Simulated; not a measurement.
**Run report: ZnS, single-point calculation (part 1 of 2)**

System: ZnS (F-43m, 16 atoms in the cell).
Method: DFT HSE06, scalar-relativistic, plane waves, PAW, no spin polarisation (unnamed code).

The structure derives from a Materials Project entry. It belongs to a series of runs on one base structure; here: the perfect crystal in a cell of 16 atoms.

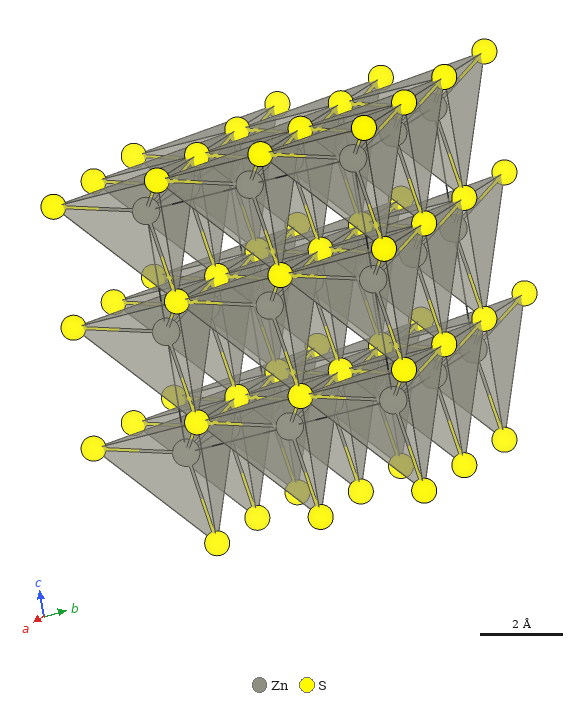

Figure 1. The structure as given in the input (polyhedral view of the cell of the calculation, seen slightly off an axis; polyhedra are completed across the faces of the cell).

## Summary

| quantity | value |
| --- | --- |
| outcome | converged |
| space group (tolerance 0.01 Å) | F-43m (216) |
| electrons treated | 144 |
| free energy | −33786.9407 eV |
| Fermi energy | 6.566 eV |
| gap on the k-point mesh | 3.30 eV |
| pressure | 0.30 GPa |
| largest force (length of the vector) | under 0.001 eV/Å |
| hardware | 8 threads of Intel Xeon @ 2.50GHz (Skylake/Cascade Lake), 32 GiB of memory available, shared host |
| wall time | 21 s (CPU time 2.3 min) |
| peak memory | 2.2 GiB |

## Notes

The program warns: the exchange loop's threshold is looser than advised for the stress; the SCF threshold is looser than advised for the printed stress.

## Input
```yaml
crystal:
  lattice:
    - [0.0, 5.4247073471, -5.4247073471]
    - [5.4247073471, 5.4247073471, 0.0]
    - [5.4247073471, 0.0, -5.4247073471]
  atoms:
    - { symbol: Zn, position: [0.0, 0.0, 0.5] }
    - { symbol: Zn, position: [0.0, 0.5, 0.5] }
    - { symbol: Zn, position: [0.5, 0.0, 0.5] }
    - { symbol: Zn, position: [0.5, 0.5, 0.5] }
    - { symbol: Zn, position: [0.0, 0.0, 1.0] }
    - { symbol: Zn, position: [0.0, 0.5, 1.0] }
    - { symbol: Zn, position: [0.5, 0.0, 1.0] }
    - { symbol: Zn, position: [0.5, 0.5, 1.0] }
    - { symbol: S, position: [0.125, 0.125, 0.125] }
    - { symbol: S, position: [0.125, 0.625, 0.125] }
    - { symbol: S, position: [0.625, 0.125, 0.125] }
    - { symbol: S, position: [0.625, 0.625, 0.125] }
    - { symbol: S, position: [0.125, 0.125, 0.625] }
    - { symbol: S, position: [0.125, 0.625, 0.625] }
    - { symbol: S, position: [0.625, 0.125, 0.625] }
    - { symbol: S, position: [0.625, 0.625, 0.625] }
basis:
  ecutwfc: 420
  xc_grid: 2
kpoints:
  mp_grid: { grid: [2, 2, 2], shift: [0.0, 0.0, 0.0] }
hamiltonian:
  xc: hse06
scf:
  occupations: { method: gaussian, width: 0.01 }
output:
  forces: true
  stress: true
  eigenvalues: true
  write_density: true
  write_potential: true
  elf: true
  volumetric_format: npy
```

Run as:
```bash
dft run input.yaml --threads 8 --pin off --max-ram 20480MiB --backend cpu --events-out ev --progress --plain --runs-dir out
```

## Log
```
Warning: output.stress: scf.convergence.dr2_threshold = 1e-7 eV (the SCF's general default) is looser than the 1.6e-9 eV advised for a printed stress (1e-10 eV for each atom of the cell: 16). What an SCF threshold leaves in a stress goes as its square root, and in the free energy as the threshold itself, and one threshold admits the most on a small cell: of the crystals measured, under no hybrid functional and no lock of the moments, on runs that ended without the residual-converged pass, on stresses that held no estimate of that error, the worst erred by over 100 MPa in a component at 1e-7 eV an atom and by under 5 at 1e-10. Set scf.convergence.dr2_threshold to 1.6e-9 eV or tighter. The threshold is an SCF's pass mark: one that does not reach it within its budget of iterations ends unconverged, or closes short of it on a stop that the run arms, and scf.convergence.dr2_threshold's page says what that costs each kind of run
Warning: output.stress: scf.exx.energy_threshold = 1e-6 eV is looser than the 1.6e-7 eV advised for a stress under a hybrid functional (1e-8 eV for each atom of the cell: 16). Every SCF of the exchange loop can meet its threshold on dr2 while the loop round them stops early: no threshold on dr2 bounds what that leaves in the stress. Set scf.exx.energy_threshold to 1.6e-7 eV or tighter. The threshold is the loop's pass mark: a loop that does not reach it within its budget of cycles ends unconverged, and scf.exx.energy_threshold's page has the law
Engine: dft, x86_64-unknown-linux-gnu
Pseudopotentials: kind: paw
Pseudopotential: Zn, paw, valence charge 12, recommended cutoff 420 eV (normal), Zn.paw
Pseudopotential: S, paw, valence charge 6, recommended cutoff 420 eV (normal), S.paw
Functional definition: HSE06
  parameter a = 0.25
  parameter omega = 0.11/bohr
  exchange = pbe_x - a*pbe_x_sr(omega) + a*exact_x_sr(omega)
  correlation = pbe_c
Crystal: 16 atoms, lattice volume = 319.271 Å³
Basis set: ecut = 420 eV, 6231 PW (Γ), exchange–correlation on 108×108×108 points (8 copies of the dense FFT grid, shifted against one another)
Bands: 88, of which v1, the nominal top of the filled ones, is band 72 counted from 1 (71 counted from 0)
Symmetry: 192 space group operations
Space group: F-43m (ITA 216), of the structure as read, at distance tolerance 6.8e-5 Å
k-points: 3 of 8
Non-local potential: Zn, projectors of the file, l = 0: 2, l = 1: 2, l = 2: 3, l = 3: 1
Non-local potential: S, projectors of the file, l = 0: 2, l = 1: 2, l = 2: 2
PAW form: soft (Blöchl's): semilocal exchange-correlation on the pseudo side does not see the compensation charge
PAW frozen core: Zn, regenerated for the run's functional, and the local potential with it (the file was generated under x = pbe(κ = 0.804, μ = 0.2195149727645171), c = pbe(β = 0.06672455060314922))
PAW frozen core: S, regenerated for the run's functional, and the local potential with it (the file was generated under x = pbe(κ = 0.804, μ = 0.2195149727645171), c = pbe(β = 0.06672455060314922))
PAW one-centre angular grid: Zn, 590 points (default); XC on 64 Gauss nodes
PAW one-centre angular grid: S, 110 points (default); XC on 64 Gauss nodes
Initial density: superposition of atomic densities (neutral atoms: chi_scale 0, normalization atom), corrected by the library's trained network
Initial wavefunctions: pseudopotential atomic-orbital guess
Functional: x = pbe(κ = 0.804, μ = 0.2195149727645171), c = pbe(β = 0.06672455060314922), warm-up for x = pbe(κ = 0.804, μ = 0.2195149727645171) + 0.25 (exact − pbe) at short range (hse, ω = 0.20786987370883472 Å⁻¹), c = pbe(β = 0.06672455060314922); HSE06 as pw.x's `hse` composes it (authors' and Libxc's form: `xc: wpbeh`)
SCF iter   1: F=—  HF=-33781.502559 eV  |F-HF|=—  |Δ(HF+E_count)|=         —  Δρ=1.68e-3  dr2=4.84e-3  ethr=1.77e-3  ⟨swp⟩=15.0  Hψ=1404  notcnv=1  reapply=1
preconditioner: auto → none  [insulator: Δε(μ)=2.058 eV  Ē_g=10.671 eV  σ=0.010 eV  W_gap=1.00  n_scr=64 (ndim 8)  ℏωp=24.9 eV  f_vac=0.029  D(μ)=0.00/eV (n_scr^D=0)]
SCF iter   2: F=—  HF=-33781.503320 eV  |F-HF|=—  |Δ(HF+E_count)|=   7.61e-4  Δρ=1.18e-3  dr2=2.62e-3  ethr=3.36e-6  ⟨swp⟩=7.3  Hψ=1073  notcnv=0  defer=9
iter 3 solved again at ethr=7.09e-8 eV; its pass at ethr=1.82e-6 eV (dr2=1.02e-4 eV) is discarded
SCF iter   3: F=-33781.502461 eV  HF=-33781.502184 eV  |F-HF|=2.77e-4  |Δ(HF+E_count)|=   1.14e-3  Δρ=2.57e-4  dr2=1.05e-4  ethr=7.09e-8  ⟨swp⟩=3.0  Hψ=1266  notcnv=0  defer=2
SCF 1 stopped early in 3 iterations: F = -33781.502461 eV  dr2 = 1.05e-4
  greatest PAW one-centre occupation: 0.984 electrons in one spin orbital (limit 2), on the Zn atom at site 7 (counted from 0), in its partial waves of l = 2
Initial density: handed on by an earlier stage of this run
Initial wavefunctions: those handed on with the density
Functional: x = pbe(κ = 0.804, μ = 0.2195149727645171) + 0.25 (exact − pbe) at short range (hse, ω = 0.20786987370883472 Å⁻¹), c = pbe(β = 0.06672455060314922); HSE06 as pw.x's `hse` composes it (authors' and Libxc's form: `xc: wpbeh`)
Exchange kernel: α = 0.2500, screened, ω = 0.2079 Å⁻¹, Wigner–Seitz truncation, v(0) = 1020.2909 eV·Å³, q-mesh 2×2×2, nearest image of the exchange supercell L = 15.34 Å, pair-density grid 30×30×30, without the augmentation charges, whose exchange is taken in its separable form by FFT convolution over the k-point mesh (sized by the pseudopotential files, 45×45×45 at the most), smooth part of the exact exchange by density-matrix convolution
Frozen-core exchange: fock
SCF iter   1: F=—  HF=-33787.130028 eV  |F-HF|=—  |Δ(HF+E_count)|=         —  Δρ=2.15e-2  dr2=7.69e-1  ethr=7.30e-7  ⟨swp⟩=9.0  Hψ=1581  notcnv=0
preconditioner: auto → none  [insulator: Δε(μ)=3.274 eV  Ē_g=13.229 eV  σ=0.010 eV  W_gap=1.00  n_scr=64 (ndim 8)  ℏωp=24.9 eV  f_vac=0.029  D(μ)=0.00/eV (n_scr^D=0)]
SCF iter   2: F=—  HF=-33786.915656 eV  |F-HF|=—  |Δ(HF+E_count)|=   2.14e-1  Δρ=3.29e-3  dr2=5.03e-2  ethr=7.30e-7  ⟨swp⟩=6.0  Hψ=1299  notcnv=0
SCF iter   3: F=—  HF=-33786.940856 eV  |F-HF|=—  |Δ(HF+E_count)|=   2.52e-2  Δρ=4.62e-3  dr2=3.37e-2  ethr=7.30e-7  ⟨swp⟩=5.0  Hψ=1187  notcnv=0
SCF iter   4: F=—  HF=-33786.937571 eV  |F-HF|=—  |Δ(HF+E_count)|=   3.29e-3  Δρ=1.94e-3  dr2=5.58e-3  ethr=7.30e-7  ⟨swp⟩=4.0  Hψ=861  notcnv=0
SCF iter   5: F=—  HF=-33786.946204 eV  |F-HF|=—  |Δ(HF+E_count)|=   8.63e-3  Δρ=1.05e-3  dr2=1.76e-3  ethr=7.30e-7  ⟨swp⟩=4.3  Hψ=856  notcnv=0
SCF iter   6: F=-33786.945304 eV  HF=-33786.945302 eV  |F-HF|=1.71e-6  |Δ(HF+E_count)|=   9.02e-4  Δρ=3.32e-5  dr2=6.96e-6  ethr=7.30e-7  ⟨swp⟩=4.0  Hψ=776  notcnv=0
SCF 2 stopped early in 6 iterations: F = -33786.945304 eV  dr2 = 6.96e-6
  greatest PAW one-centre occupation: 0.986 electrons in one spin orbital (limit 2), on the Zn atom at site 7 (counted from 0), in its partial waves of l = 2
hybrid outer 1: dexx = +8.720e-2 eV, tail = 2.92e-4 eV
Exchange kernel: α = 0.2500, screened, ω = 0.2079 Å⁻¹, Wigner–Seitz truncation, v(0) = 1020.2909 eV·Å³, q-mesh 2×2×2, nearest image of the exchange supercell L = 15.34 Å, pair-density grid 30×30×30, without the augmentation charges, whose exchange is taken in its separable form by FFT convolution over the k-point mesh (sized by the pseudopotential files, 45×45×45 at the most), smooth part of the exact exchange by density-matrix convolution
Frozen-core exchange: fock
SCF iter   1: F=—  HF=-33786.940654 eV  |F-HF|=—  |Δ(HF+E_count)|=         —  Δρ=8.82e-5  dr2=1.95e-5  ethr=1.02e-6  ⟨swp⟩=5.0  Hψ=606  notcnv=0
preconditioner: auto → none  [insulator: Δε(μ)=3.297 eV  Ē_g=12.952 eV  σ=0.010 eV  W_gap=1.00  n_scr=64 (ndim 8)  ℏωp=24.9 eV  f_vac=0.033  D(μ)=0.00/eV (n_scr^D=0)]
SCF iter   2: F=—  HF=-33786.940653 eV  |F-HF|=—  |Δ(HF+E_count)|=   1.19e-6  Δρ=1.78e-5  dr2=1.68e-6  ethr=1.11e-8  ⟨swp⟩=4.0  Hψ=718  notcnv=0
SCF iter   3: F=—  HF=-33786.940661 eV  |F-HF|=—  |Δ(HF+E_count)|=   7.79e-6  Δρ=1.37e-5  dr2=3.14e-7  ethr=4.18e-10  ⟨swp⟩=5.3  Hψ=834  notcnv=0
SCF iter   4: F=—  HF=-33786.940660 eV  |F-HF|=—  |Δ(HF+E_count)|=   6.64e-8  Δρ=2.11e-6  dr2=4.30e-8  ethr=1.90e-10  ⟨swp⟩=3.0  Hψ=691  notcnv=0
SCF iter   5: F=-33786.940661 eV  HF=-33786.940661 eV  |F-HF|=4.76e-9  |Δ(HF+E_count)|=   1.79e-7  Δρ=2.19e-6  dr2=8.07e-9  ethr=1.17e-11  ⟨swp⟩=5.7  Hψ=852  notcnv=0
SCF 3 converged in 5 iterations: F = -33786.940661 eV  dr2 = 8.07e-9
  Residual-converged pass: ⟨swp⟩=3.0  Hψ=499  notcnv=0  max |occ|·‖R‖ = 2.4e-6 eV (tolerance 2.4e-6 eV)  dr2=8.01e-9  dr2_onsite=2.34e-9  max |Δocc| = 0.0e0
hybrid outer 2: dexx = +8.683e-6 eV, tail = 1.27e-7 eV, Δε = 3.86e-3 eV (about 9.74e-5 eV left of the loop's levels)
Exchange kernel: α = 0.2500, screened, ω = 0.2079 Å⁻¹, Wigner–Seitz truncation, v(0) = 1020.2909 eV·Å³, q-mesh 2×2×2, nearest image of the exchange supercell L = 15.34 Å, pair-density grid 30×30×30, without the augmentation charges, whose exchange is taken in its separable form by FFT convolution over the k-point mesh (sized by the pseudopotential files, 45×45×45 at the most), smooth part of the exact exchange by density-matrix convolution
Frozen-core exchange: fock
SCF iter   1: F=—  HF=-33786.940660 eV  |F-HF|=—  |Δ(HF+E_count)|=         —  Δρ=1.40e-6  dr2=5.34e-9  ethr=4.40e-10  ⟨swp⟩=7.0  Hψ=616  notcnv=0
preconditioner: auto → none  [insulator: Δε(μ)=3.298 eV  Ē_g=12.952 eV  σ=0.010 eV  W_gap=1.00  n_scr=64 (ndim 8)  ℏωp=24.9 eV  f_vac=0.033  D(μ)=0.00/eV (n_scr^D=0)]
SCF iter   2: F=-33786.940660 eV  HF=-33786.940660 eV  |F-HF|=2.77e-9  |Δ(HF+E_count)|=  6.62e-10  Δρ=1.16e-6  dr2=4.90e-9  ethr=3.43e-12  ⟨swp⟩=4.0  Hψ=821  notcnv=0
SCF 4 converged in 2 iterations: F = -33786.940660 eV  dr2 = 4.90e-9
  Residual-converged pass: ⟨swp⟩=2.0  Hψ=346  notcnv=0  max |occ|·‖R‖ = 2.4e-6 eV (tolerance 2.4e-6 eV)  dr2=4.94e-9  dr2_onsite=4.81e-10  max |Δocc| = 0.0e0
```
